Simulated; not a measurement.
## G0W0 on several functionals: CuCl (Nantokite)

One-shot GW is not self-consistent; how far does the start matter for CuCl (Nantokite)?

Calculated with an electronic-structure code; G0W0 on several functionals, plane waves, PAW.

The database entry behind the starting cell differs from later determinations by our own check (0.1 to 0.3 % short, probably kX units), so it need not match the best structure at ambient conditions.

In doubt: one-shot GW on d or f shells is unsure, so the values of those runs are not to be relied on.

## (1) Set-up

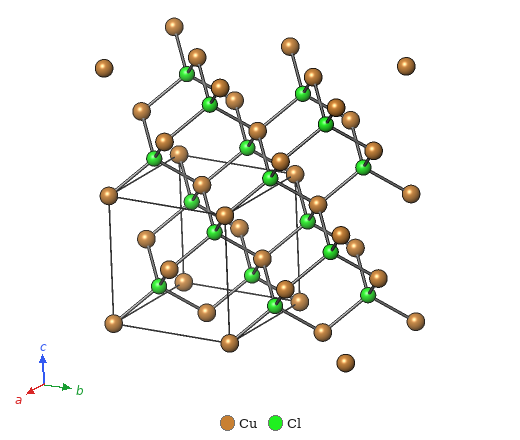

The cell as given, slightly off an axis (copper orange, chlorine green). 1×2×2 cells are drawn. This picture shows the conventional cell, with its axes. Bonds to atoms that aren't drawn are left out. Some periodic images of atoms are drawn too.

The cell and positions come from the Crystallography Open Database and are kept as given unless a step says otherwise.

## (2) G0W0 on PBE

Now the one-shot GW correction: screening in the RPA, then the self-energy of the levels asked for. This step takes PAW set soft_1 files.

This step: G0W0 on PBE, plane waves, PAW; PAW set soft_1.

Input file input.yaml:

```yaml
crystal:
  lattice:
    - [0.0, 2.70285, 2.70285]
    - [2.70285, 0.0, 2.70285]
    - [2.70285, 2.70285, 0.0]
  atoms:
    - { symbol: Cu, position: [0.0, 0.0, 0.0] }
    - { symbol: Cl, position: [0.25, 0.25, 0.25] }
kpoints:
  mp_grid: { grid: [6, 6, 6] }
hamiltonian:
  xc: pbe
  pseudopotentials: { kind: paw, paw: { folder: soft_1 } }
scf:
  occupations: { method: fixed }
gw:
  n_empty_bands: 117
  ecut_chi: 120
  qp_bands: [v2, c2]
  qp_kpoints: band_edges
  screening: { model: contour_deformation }
```

Command:

```sh
$ dft run input.yaml --threads 3 --pin off --max-ram 92160MiB --backend cuda --events-out ev --progress --plain --runs-dir out --devices 1 --max-vram 13GiB
```

Numbers of over 12 decimals in the logs are rounded to 6 here.

Log:

```text
GPUs: using 1 of 1 available (devices: 1).
Engine: dft, x86_64-unknown-linux-gnu
Pseudopotentials: kind: paw
Pseudopotential: Cu, paw, valence charge 19, recommended cutoff 420 eV (normal), soft_1/Cu.paw
Pseudopotential: Cl, paw, valence charge 7, recommended cutoff 420 eV (normal), soft_1/Cl.paw
Functional definition: PBE
  parameter kappa = 0.804
  parameter beta = 0.066725
  exchange = pbe_x(kappa = kappa, mu = beta*pi^2/3)
  correlation = pbe_c(beta = beta)
device memory: the entry about to start is reckoned to put 0.5 GiB on a device that reports 51.2 GiB free (of which the cap on the GPU budget leaves the run 13.0 GiB)
GPU FFT provider: cuFFT
GPU libraries: cuBLAS 13.8.2, cuFFT 12.4.0, cuSOLVER 12.3.4
Crystal: 2 atoms, lattice volume = 39.491 Å³
Basis set: ecut = 420 eV, 749 PW (Γ)
Bands: 17, of which v1, the nominal top of the filled ones, is band 13 counted from 1 (12 counted from 0)
Symmetry: 24 space group operations
Space group: F-43m (ITA 216), of the structure as read, at distance tolerance 3.4e-5 Å
k-points: 16 of 216 (time reversal used)
Non-local potential: Cu, projectors of the file, l = 0: 3, l = 1: 2, l = 2: 3, l = 3: 1
Non-local potential: Cl, projectors of the file, l = 0: 2, l = 1: 2, l = 2: 1
PAW form: soft (Blöchl's): semilocal exchange-correlation on the pseudo side does not see the compensation charge
PAW one-centre angular grid: Cu, 590 points (default); XC on 64 Gauss nodes
PAW one-centre angular grid: Cl, 110 points (default); XC on 64 Gauss nodes
Initial density: superposition of atomic densities (chi_scale 0.1, normalization cell, long waves kept (reshape's long-wave potential 0.00 eV rms))
Initial wavefunctions: pseudopotential atomic-orbital guess
GPU buffer pool allocated for 19683 grid points (all kernels)
GPU transforms: local potential and band sums: pruned to the plane-wave sphere, on 25×25×25
Functional: x = pbe(κ = 0.804, μ = 0.219515), c = pbe(β = 0.066725)
SCF iter   1: F=—  HF=-7706.286387 eV  |F-HF|=—  |Δ(HF+E_count)|=         —  Δρ=1.01e-1  dr2=3.36e0  ethr=3.10e-3  ⟨swp⟩=4.9  Hψ=1210  notcnv=0  defer=28
preconditioner: auto → none  [insulator: Δε(μ)=1.816 eV  Ē_g=11.499 eV  n_scr=14 (ndim 8)  ℏωp=25.1 eV  f_vac=0.098  ε∞_Penn≈5.8]
SCF iter   2: F=—  HF=-7706.579130 eV  |F-HF|=—  |Δ(HF+E_count)|=   2.93e-1  Δρ=1.71e-1  dr2=6.80e0  ethr=3.10e-3  ⟨swp⟩=3.8  Hψ=760  notcnv=0  defer=23  recentre
SCF iter   3: F=—  HF=-7705.473711 eV  |F-HF|=—  |Δ(HF+E_count)|=    1.11e0  Δρ=2.80e-2  dr2=2.79e-1  ethr=3.10e-3  ⟨swp⟩=2.9  Hψ=682  notcnv=0  defer=29
SCF iter   4: F=—  HF=-7705.422868 eV  |F-HF|=—  |Δ(HF+E_count)|=   5.08e-2  Δρ=1.08e-2  dr2=1.45e-2  ethr=1.07e-3  ⟨swp⟩=2.4  Hψ=508  notcnv=0  defer=28
SCF iter   5: F=—  HF=-7705.436928 eV  |F-HF|=—  |Δ(HF+E_count)|=   1.41e-2  Δρ=8.52e-3  dr2=1.40e-2  ethr=5.59e-5  ⟨swp⟩=2.0  Hψ=518  notcnv=0  defer=30
SCF iter   6: F=—  HF=-7705.437431 eV  |F-HF|=—  |Δ(HF+E_count)|=   5.03e-4  Δρ=1.84e-3  dr2=6.67e-4  ethr=5.39e-5  ⟨swp⟩=2.0  Hψ=377  notcnv=0  defer=30
SCF iter   7: F=—  HF=-7705.437389 eV  |F-HF|=—  |Δ(HF+E_count)|=   4.22e-5  Δρ=2.22e-4  dr2=1.00e-5  ethr=2.56e-6  ⟨swp⟩=2.5  Hψ=350  notcnv=0  defer=10
SCF iter   8: F=—  HF=-7705.437389 eV  |F-HF|=—  |Δ(HF+E_count)|=   1.72e-8  Δρ=2.67e-5  dr2=1.92e-7  ethr=3.85e-8  ⟨swp⟩=2.5  Hψ=435  notcnv=0
SCF iter   9: F=-7705.437389 eV  HF=-7705.437389 eV  |F-HF|=1.09e-8  |Δ(HF+E_count)|=   1.71e-8  Δρ=4.96e-6  dr2=7.57e-9  ethr=3.85e-10  ⟨swp⟩=4.9  Hψ=1091  notcnv=0
SCF 1 converged in 9 iterations: F = -7705.437389 eV  dr2 = 7.57e-9
  greatest PAW one-centre occupation: 1.000 electrons in one spin orbital (limit 2), on the Cu atom at site 0 (counted from 0), in its partial waves of l = 0
device memory: the entry about to start is reckoned to put 0.5 GiB on a device that reports 52.5 GiB free (of which the cap on the GPU budget leaves the run 13.0 GiB)
NSCF: frozen V_eff on 16 k-points, pencils in batches of 32, up to order 68
the band table was solved once the SCF had ended and its energy, with any forces and stress, was formed, with the checks that follow a solve (1512 applications of the Hamiltonian). They found nothing against the state; the energy, forces and stress were not computed again (output.eigenvalues in the input reference)
device memory: the entry about to start is reckoned to put 2.0 GiB on a device that reports 54.9 GiB free (of which the cap on the GPU budget leaves the run 13.0 GiB)
NSCF: frozen V_eff on 16 k-points
G₀W₀ screening: q 1/16
[... further progress lines ...]
device memory: the entry about to start is reckoned to put 0.3 GiB on a device that reports 58.8 GiB free (of which the cap on the GPU budget leaves the run 13.0 GiB)
NSCF: frozen V_eff on 1 k-points
device memory: the entry about to start is reckoned to put 0.3 GiB on a device that reports 58.8 GiB free (of which the cap on the GPU budget leaves the run 13.0 GiB)
NSCF: frozen V_eff on 1 k-points
SCF converged after 9 iterations
Free energy (F): -7705.437389 eV
Harris-Foulkes:  -7705.437389 eV  (|F-HF|=1.09e-8)
Internal energy: -7705.437389 eV  (E = F + TS)
E sigma→0 (E₀):  -7705.437389 eV
Fermi energy:    7.295046 eV
--- Per-component energies (eV) ---
  E_band       = -520.945582
  E_kinetic    = 412.647687
  E_local      = -6313.218874  (includes V_loc(G=0)·N_el)
  E_nonlocal   = 938.300695
  E_hartree    = 2703.732632
  E_xc         = -173.911651
  E_vxc        = -202.236007  (∫ρ·V_xc dr)
  E_paw        = -2485.189172  (= ΣΔE_a)
  E_vpaw       = -763.896529  (= ΣTr[D̂ρ^β])
  E_aug_tail   = 0.001132  (compensation charges beyond the density's cutoff)
  E_ewald      = -2787.799838
  E_smearing   = -0.000000  (= −TS)
  E_closure    = 0.000000  (closes the sum)
  Σ components = -7705.437389   (vs F -7705.437389, Δ=0.00e0)
--- Band table (eV; the first three rows and the last of 16) ---
  k-point 0: bands = [... 9 lower, 5.7986, 7.2950, 7.2950, 7.2950, 7.8358, 13.9409, 13.9409, 13.9409]
  k-point 1: bands = [... 9 lower, 5.7864, 6.7648, 7.1694, 7.1694, 8.8397, 13.4527, 14.2585, 14.2585]
  k-point 2: bands = [... 9 lower, 5.8152, 6.1804, 6.8952, 6.8952, 9.9437, 13.5006, 14.4698, 14.4698]
  k-point 15: bands = [... 9 lower, 5.7381, 5.9736, 6.1767, 6.4506, 11.7445, 12.2680, 15.3437, 15.5831]
--- G₀W₀: contour deformation, 8 samples at zero and on the imaginary axis and 3 off it, 216 q-points, 117 empty bands' worth ---
  eigenvalues of the whole cell's RPA ε∞ on this k-mesh (on a slab, of 1 + 4πα/V) = 7.1834, 7.1834, 7.1834; static W/v taken at q = 0 is 0.139210
  bands read: the sum over 130 bands ends inside a degenerate multiplet in 2 slots, whose members it reads at an even weight; the widest, k=3: bands 130 to 131 (counted from 1) at 1/2 each
  gw.qp_kpoints: band_edges: 10 of 16 stored k-points solved, in 1 pass; an edge of the gap read off the rows below is read off those points alone
    valence top: of the k-points left out ik 13 came nearest to being solved in a further pass, in band 13 (counted from 1, as in the quasiparticle table): it holds the edge there only if its correction is more favourable than any solved in that band by at least 0.618 eV; those differ by 0.050 eV
    conduction bottom: of the k-points left out ik 6 came nearest to being solved in a further pass, in band 14 (counted from 1, as in the quasiparticle table): it holds the edge there only if its correction is more favourable than any solved in that band by at least 3.056 eV; those differ by 0.231 eV
  `?` marks the rows in doubt; gw_qp.tsv's column doubts and the gw_qp event give each row's grounds
    ik  band        ε_KS         Σx   Σc(E_QP)       V_xc       Z   E_QP_lin       E_QP  E_QP is
     0    12      7.2950   -42.0073     6.9539   -34.2140  0.6478     6.6175     6.4557  root ?
     0    13      7.2950   -42.0073     6.9539   -34.2140  0.6478     6.6175     6.4557  root ?
     0    14      7.8358    -7.4534    -4.0289   -11.7596  0.7341     8.1301     8.1132  root
     0    15     13.9409    -6.5065    -4.8375   -11.7900  0.7112    14.4776    14.3868  root ?
     1    12      7.1694   -42.1943     7.1008   -34.2404  0.6450     6.4778     6.3164  root ?
     1    13      7.1694   -42.1943     7.1008   -34.2404  0.6450     6.4778     6.3164  root ?
     1    14      8.8397    -8.8275    -3.9240   -13.0551  0.7248     9.1651     9.1433  root
     1    15     13.4527    -6.7728    -4.7168   -11.9120  0.7107    13.9430    13.8750  root ?
     2    12      6.8952   -42.2440     7.3414   -34.0259  0.6393     6.1774     6.0185  root ?
     2    13      6.8952   -42.2440     7.3414   -34.0259  0.6393     6.1774     6.0185  root ?
     2    14      9.9437    -7.7882    -4.4514   -12.6399  0.7230    10.3990    10.3440  root ?
     2    15     13.5006    -7.6557    -4.6928   -12.7068  0.6996    13.8949    13.8589  root
     3    12      6.7291   -41.9343     7.4126   -33.6326  0.6365     5.9968     5.8400  root ?
     3    13      6.7291   -41.9343     7.4126   -33.6326  0.6365     5.9968     5.8400  root ?
     3    14     10.1785    -7.8867    -4.4265   -12.7331  0.7250    10.6664    10.5985  root ?
     3    15     14.1030    -8.1202    -4.8151   -13.2279  0.6861    14.4121    14.3955  root
     4    12      6.9769   -42.3342     7.2906   -34.1829  0.6401     6.2746     6.1162  root ?
     4    13      6.9769   -42.3342     7.2906   -34.1829  0.6401     6.2746     6.1162  root ?
     4    14      9.1903    -9.3505    -3.8669   -13.5203  0.7229     9.5150     9.4931  root
     4    15     12.9198    -6.5882    -4.6828   -11.7068  0.7177    13.4364    13.3556  root ?
     5    12      6.7033   -42.6721     7.5971   -34.1973  0.6331     5.9805     5.8257  root ?
     5    13      6.8176   -42.9292     7.5250   -34.5381  0.6357     6.1075     5.9517  root ?
     5    14     10.3479    -8.6528    -4.3668   -13.4035  0.7159    10.7788    10.7318  root ?
     5    15     12.6419    -7.8244    -4.5276   -12.7824  0.7133    13.1462    13.0723  root ?
     7    12      6.4589   -43.5039     7.9755   -34.6491  0.6249     5.7290     5.5795  root ?
     7    13      6.8125   -42.8036     7.5355   -34.3836  0.6366     6.0856     5.9280  root ?
     7    14     10.9167    -8.3703    -4.7029   -13.5274  0.7107    11.4643    11.3710  root ?
     7    15     13.3127    -8.5329    -4.2264   -13.0704  0.7053    13.6461    13.6239  root
     8    12      6.6644   -42.5498     7.5815   -34.1020  0.6318     5.9509     5.7981  root ?
     8    13      7.0946   -42.5349     7.2406   -34.4288  0.6431     6.3905     6.2291  root ?
     8    14      9.9397    -8.5609    -4.3658   -13.3094  0.7176    10.3669    10.3224  root ?
     8    15     13.1876    -7.7163    -4.5619   -12.6960  0.7114    13.6717    13.6054  root ?
     9    12      6.4298   -43.5054     8.0190   -34.6055  0.6239     5.6980     5.5489  root ?
     9    13      6.4298   -43.5054     8.0190   -34.6055  0.6239     5.6980     5.5489  root ?
     9    14     10.6775    -8.8692    -3.8726   -13.0213  0.7195    10.9744    10.9570  root
     9    15     11.8519    -9.3425    -4.2050   -14.3501  0.7122    12.4734    12.6545  root ?
    12    12      6.1874   -44.2505     8.4021   -34.9663  0.6155     5.4483     5.3053  root ?
    12    13      6.1874   -44.2505     8.4021   -34.9663  0.6155     5.4483     5.3053  root ?
    12    14     10.7171   -10.8876    -3.1496   -14.2602  0.7232    10.9495    10.9400  root
    12    15     11.7349   -10.9217    -4.0065   -15.7500  0.7090    12.3752    12.5568  root ?
```

Elapsed: 20 s, on 1 × NVIDIA H100 80GB HBM3 (shared by 6 runs) with 3 threads of AMD EPYC 7R13 (Zen 3), shared host; peak memory 1.1 GiB.

The column dr2 measures how far the density is from self-consistency, as an energy; F and HF (Harris–Foulkes) agree once it is small.

This step gave:

| Quantity | Value |
| --- | --- |
| bands summed | 130 |
| RPA ε∞ on this mesh (eigenvalues) | 7.183, 7.183, 7.183 |
| plane waves in the screening matrix | 113 |
| q-points in the mesh | 216 |
| G0W0 gap on the mesh | 1.657 eV |
| k of the valence top | 0, 0, 0 |
| k of the conduction bottom | 0, 0, 0 |
| starting gap on the mesh | 0.5408 eV |
| Z at the valence top | 0.6478 |
| Z at the conduction bottom | 0.7341 |
| least direct G0W0 gap on the computed points | 1.657 eV |

The gap on the mesh goes from 0.54 eV to 1.66 eV, a correction of +1.12 eV. The program marks an edge row as in doubt. Between the two edge states, bare exchange in place of the xc potential would open the gap by 12.10 eV, and correlation takes back 10.98 eV.

(Continued in part 2 of 2.)

[Paths, hosts, dates, memory and timing lines, banners, echoed tables and standing remarks are left out of the program output.]

[Logs are printed without paths, hosts, clocks, repeated set-up lines and the standing remarks that a program may print on its own settings, such as how far it seeks lower states.]

[Runs of the session that timed out or met a known fault of the program may be left out.]

[Cells called generated may have been cut or substituted from an entry of the Crystallography Open Database or the Materials Project.]

[Hosts, paths, dates, database ids (printed as entryN), source tags and the programs' standing remarks are cut or masked in the printed files.]
